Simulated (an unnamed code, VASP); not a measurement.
# SiS2 (SiS2 monolayer (from P2_1/c)) in two plane-wave programs, part 2 of 2

One calculation is typed for both programs; each brings its own data sets and cutoff. How far apart do they land?  The cell is taken from a series of runs on this material, whose earlier steps may have relaxed or scaled it; both programs get it as it stands.

VASP 6.6.1 and the unnamed code.

So far: The structure; VASP: single point, PBE.

**3. The unnamed code: single point, PBE**

Level of this step: the unnamed code beside VASP: Kohn-Sham DFT, plane waves, PBE (unnamed code).

The unnamed code runs on its default PAW (the set named soft_2) files.

The same cell, functional and mesh now go to the unnamed code.

Input file input.yaml:

```yaml
crystal:
  lattice:
    - [5.9373737026, 0.0, 0.0]
    - [0.0, 8.1050358447, 0.0]
    - [0.0, 0.0, 38.0]
  atoms:
    - { symbol: Si, position: [0.0052264743, 1.0001289, 0.4807530341] }
    - { symbol: Si, position: [0.5052264743, 0.228933, 0.4807530341] }
    - { symbol: Si, position: [0.6579536257, 0.5001289, 0.5192469659] }
    - { symbol: Si, position: [0.1579536257, 0.728933, 0.5192469659] }
    - { symbol: S, position: [0.1241872052, 0.7623692825, 0.4633972784] }
    - { symbol: S, position: [0.6241872052, 0.4666926175, 0.4633972784] }
    - { symbol: S, position: [0.1683725376, 0.2143543427, 0.4596486984] }
    - { symbol: S, position: [0.6683725376, 0.0147075573, 0.4596486984] }
    - { symbol: S, position: [0.5389928948, 0.2623692825, 0.5366027216] }
    - { symbol: S, position: [0.0389928948, 0.9666926175, 0.5366027216] }
    - { symbol: S, position: [0.4948075624, 0.7143543427, 0.5403513016] }
    - { symbol: S, position: [-0.0051924376, 0.5147075573, 0.5403513016] }
  periodic: [true, true, false]
basis:
  ecutwfc: 420
  xc_grid: 2
hamiltonian:
  xc: pbe
kpoints:
  mp_grid: { grid: [2, 2, 1] }
  band_path: { path: [VBM, CBM], npoints: 1 }
scf:
  occupations: { method: fixed }
  max_iter: 60
output:
  forces: true
  eigenvalues: true
  write_potential: true
  volumetric_format: npy
```

The run is started by

```sh
dft run input.yaml --threads 4 --pin off --max-ram 9420MiB --backend cpu --events-out ev --progress --plain --runs-dir out
```

Numbers of over 12 decimals in the logs are rounded to 6 here.

The program printed:

```text
Engine: dft, aarch64-unknown-linux-gnu
Pseudopotentials: kind: paw
Pseudopotential: Si, paw, valence charge 4, recommended cutoff 420 eV (normal), Si.paw
Pseudopotential: S, paw, valence charge 6, recommended cutoff 420 eV (normal), S.paw
Functional definition: PBE
  parameter kappa = 0.804
  parameter beta = 0.066725
  exchange = pbe_x(kappa = kappa, mu = beta*pi^2/3)
  correlation = pbe_c(beta = beta)
Crystal: 12 atoms, lattice volume = 1828.660 Å³
Basis set: ecut = 420 eV, 35655 PW (Γ), exchange–correlation on 80×120×512 points (8 copies of the dense FFT grid, shifted against one another)
Bands: 44, of which v1, the nominal top of the filled ones, is band 32 counted from 1 (31 counted from 0)
Symmetry: 4 space group operations
Space group: P21/c (ITA 14), of the structure as read, at distance tolerance 1.2e-4 Å
k-points: 4
Non-local potential: Si, projectors of the file, l = 0: 2, l = 1: 2, l = 2: 2
Non-local potential: S, projectors of the file, l = 0: 2, l = 1: 2, l = 2: 2
PAW form: soft (Blöchl's): semilocal exchange-correlation on the pseudo side does not see the compensation charge
PAW one-centre angular grid: Si, 110 points (default); XC on 64 Gauss nodes
PAW one-centre angular grid: S, 110 points (default); XC on 64 Gauss nodes
Initial density: superposition of atomic densities (neutral atoms: chi_scale 0, normalization atom), corrected by the library's trained network
Initial wavefunctions: pseudopotential atomic-orbital guess
Functional: x = pbe(κ = 0.804, μ = 0.219515), c = pbe(β = 0.066725)
SCF iter   1: F=—  HF=-9767.634557 eV  |F-HF|=—  |Δ(HF+E_count)|=         —  Δρ=6.48e-4  dr2=1.01e-2  ethr=1.77e-3  ⟨swp⟩=7.8  Hψ=964  notcnv=0  defer=39
preconditioner: auto → Resta (q_TF=auto, 1.560 Å⁻¹)  ε∞=1.5  [insulator: Δε(μ)=3.496 eV  Ē_g=10.045 eV  n_scr=128 (ndim 8)  ℏωp=6.9 eV  f_vac=0.811  ε∞_Penn≈1.5  vacuum switching on, ρ_ref=7.3e-3 e/Å³]
SCF iter   2: F=—  HF=-9767.627640 eV  |F-HF|=—  |Δ(HF+E_count)|=   6.92e-3  Δρ=3.00e-4  dr2=1.53e-3  ethr=1.58e-5  ⟨swp⟩=4.8  Hψ=449  notcnv=0  defer=40
SCF iter   3: F=—  HF=-9767.629127 eV  |F-HF|=—  |Δ(HF+E_count)|=   1.49e-3  Δρ=1.35e-4  dr2=3.73e-4  ethr=2.40e-6  ⟨swp⟩=3.5  Hψ=315  notcnv=0  defer=40
SCF iter   4: F=—  HF=-9767.629951 eV  |F-HF|=—  |Δ(HF+E_count)|=   8.24e-4  Δρ=4.01e-5  dr2=2.53e-5  ethr=5.83e-7  ⟨swp⟩=3.0  Hψ=309  notcnv=0  defer=40
SCF iter   5: F=—  HF=-9767.630315 eV  |F-HF|=—  |Δ(HF+E_count)|=   3.64e-4  Δρ=9.51e-6  dr2=1.81e-6  ethr=3.95e-8  ⟨swp⟩=2.8  Hψ=305  notcnv=0  defer=39
SCF iter   6: F=—  HF=-9767.630316 eV  |F-HF|=—  |Δ(HF+E_count)|=   9.04e-7  Δρ=3.08e-6  dr2=2.90e-7  ethr=2.83e-9  ⟨swp⟩=3.0  Hψ=331  notcnv=0  defer=39
SCF iter   7: F=-9767.630316 eV  HF=-9767.630316 eV  |F-HF|=4.33e-8  |Δ(HF+E_count)|=   1.37e-7  Δρ=6.83e-7  dr2=8.91e-9  ethr=1.56e-10  ⟨swp⟩=37.5  Hψ=2490  notcnv=0
SCF 1 converged in 7 iterations: F = -9767.630316 eV  dr2 = 8.91e-9
  greatest PAW one-centre occupation: 0.867 electrons in one spin orbital (limit 2), on the S atom at site 9 (counted from 0), in its partial waves of l = 0
NSCF: frozen V_eff on 16 k-points
NSCF: frozen V_eff on 16 k-points
[...]
WARN: The output density's exchange-correlation potential varies sharply where the density is thin. Do not read a vacuum level from v_tot or v_xc, or from such a field of the output density. On a cell that repeats whose density bears no net charge and no dipole along the vacuum's axis use v_es (v_loc + v_h of the components); under efield.dipole_correction with no amplitude use v_es + v_field, which holds any externa [...]
SCF converged after 7 iterations
Free energy (F): -9767.630316 eV
Harris-Foulkes:  -9767.630316 eV  (|F-HF|=4.33e-8)
Internal energy: -9767.630316 eV  (E = F + TS)
E sigma→0 (E₀):  -9767.630316 eV
Fermi energy:    -6.623103 eV
--- Per-component energies (eV) ---
  E_band       = -745.940577
  E_kinetic    = 1021.825375
  E_local      = -62032.954149  (includes V_loc(G=0)·N_el)
  E_nonlocal   = 327.235278
  E_hartree    = 30437.004599
  E_xc         = -997.838510
  E_vxc        = -886.357931  (∫ρ·V_xc dr)
  E_paw        = -6853.437081  (= ΣΔE_a)
  E_vpaw       = -49.696986  (= ΣTr[D̂ρ^β])
  E_aug_tail   = 0.000035  (compensation charges beyond the density's cutoff)
  E_ewald      = 28330.534137
  E_smearing   = -0.000000  (= −TS)
  E_closure    = 0.000000  (closes the sum)
  Σ components = -9767.630316   (vs F -9767.630316, Δ=0.00e0)
--- Forces (eV/Å), atoms counted from 1 ---
  atom   1  Si     0.01410875     0.00999592     0.01656954
  atom   2  Si     0.01410875    -0.00999592     0.01656954
  atom   3  Si    -0.01410875     0.00999592    -0.01656954
  atom   4  Si    -0.01410875    -0.00999592    -0.01656954
  atom   5  S     -0.00613099    -0.02033135     0.00679102
  atom   6  S     -0.00613099     0.02033135     0.00679102
  atom   7  S     -0.00567352    -0.03190116    -0.00342012
  atom   8  S     -0.00567352     0.03190116    -0.00342012
  atom   9  S      0.00613099    -0.02033135    -0.00679102
  atom  10  S      0.00613099     0.02033135    -0.00679102
  atom  11  S      0.00567352    -0.03190116     0.00342012
  atom  12  S      0.00567352     0.03190116     0.00342012
  max |Σ_I F_I| component: 3.47e-18 eV/Å
--- Band table (eV) ---
  k-point 0: bands = [... 28 lower, -6.9383, -6.8913, -6.8667, -6.7562, -3.0987, -2.5997, -2.5938, -2.4723, ... 8 higher]
  k-point 1: bands = [... 28 lower, -7.1885, -7.1885, -6.7876, -6.7876, -2.6153, -2.6153, -2.2983, -2.2983, ... 8 higher]
  k-point 2: bands = [... 28 lower, -6.8108, -6.8108, -6.7938, -6.7938, -3.1220, -3.1220, -2.6630, -2.6630, ... 8 higher]
  k-point 3: bands = [... 28 lower, -6.8784, -6.8784, -6.6231, -6.6231, -2.6318, -2.6318, -2.4352, -2.4352, ... 8 higher]
  ° read free of the cell's end (the report's vacuum.weakly_bound_levels)
```

Run time: 63 s. Hardware: 4 threads of Arm Neoverse V2, shared host; peak memory 2.3 GiB.

In the SCF lines HF is the Harris–Foulkes energy and dr2 the Hartree energy of the density residual, in eV; the loop may stop once dr2 is under the threshold and the program's other checks hold. Hψ counts applications of the Hamiltonian.

**4. Comparison**

Known differences besides the PAW data sets themselves: fixed occupations in the unnamed code, narrow Gaussian smearing in VASP; the unnamed code cuts the interaction across the vacuum, VASP repeats the sheet with a dipole correction; the cutoff is 420 eV in the unnamed code and 400 eV in VASP; VASP leaves aspherical gradient terms in its spheres out (LASPH is not set), the unnamed code keeps them. Total energies have different zeros and are not compared.

The two programs side by side:

```tsv
quantity	unnamed code	VASP	difference
gap on the k mesh (eV)	3.501	3.517	-0.016
```

Forces on 10 of the 12 atoms, picked by the larger force of the two programs (eV/Å; atoms numbered as in POSCAR):

```tsv
atom	unnamed code x, y, z	VASP x, y, z
Si1	0.014, 0.010, 0.017	0.014, 0.005, 0.017
Si2	0.014, -0.010, 0.017	0.014, -0.005, 0.017
S5	-0.006, -0.020, 0.007	-0.011, 0.003, 0.050
S6	-0.006, 0.020, 0.007	-0.011, -0.003, 0.050
S7	-0.006, -0.032, -0.003	0.007, -0.056, 0.021
S8	-0.006, 0.032, -0.003	0.007, 0.056, 0.021
S9	0.006, -0.020, -0.007	0.011, 0.003, -0.050
S10	0.006, 0.020, -0.007	0.011, -0.003, -0.050
S11	0.006, -0.032, 0.003	-0.007, -0.056, -0.021
S12	0.006, 0.032, 0.003	-0.007, 0.056, -0.021
```

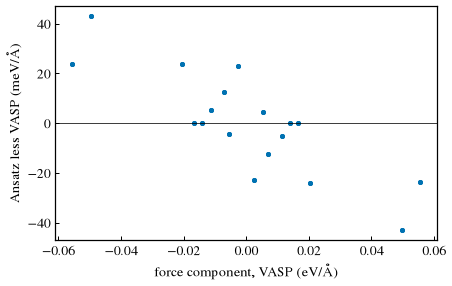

Difference of the force components against their size.

The forces differ by 20 meV/Å r.m.s., which is 74.6 % of the r.m.s. force of 0.03 eV/Å (both taken over all components).

**5. Looking for the cause**

The difference is large enough to ask for its cause, so further runs change the set-up of one program at a time, as the table lists.

```tsv
run	r.m.s. force difference (meV/Å)
as above	20
VASP with the data sets Si_GW and S_GW and a cutoff of 520 eV	4
VASP with the data sets Si and S_h and a cutoff of 650 eV	9.5
```

**6. Outcome**

| Property | Result |
| --- | --- |
| r.m.s. force difference (single point, PBE) | 20 meV/Å |

**Reading.** The r.m.s. force difference is 20 meV/Å (single point, PBE), beyond the 12 meV/Å picked in this series as the mark of a large difference. For single point, PBE: with VASP with the data sets Si_GW and S_GW and a cutoff of 520 eV the r.m.s. force difference shrinks in size, from 20 to 4 meV/Å. How closely two codes agree says nothing of how well the functional describes the real material.

[Lines on the potential files, build, host, timing and source positions are cut from VASP's logs without a mark.]

[Logs are printed without paths, hosts, clocks, repeated set-up lines and the standing remarks that a program may print on its own settings, such as how far it seeks lower states.]

[Hosts, paths, dates, database ids (printed as entryN), source tags and the programs' standing remarks are cut or masked in the printed files.]
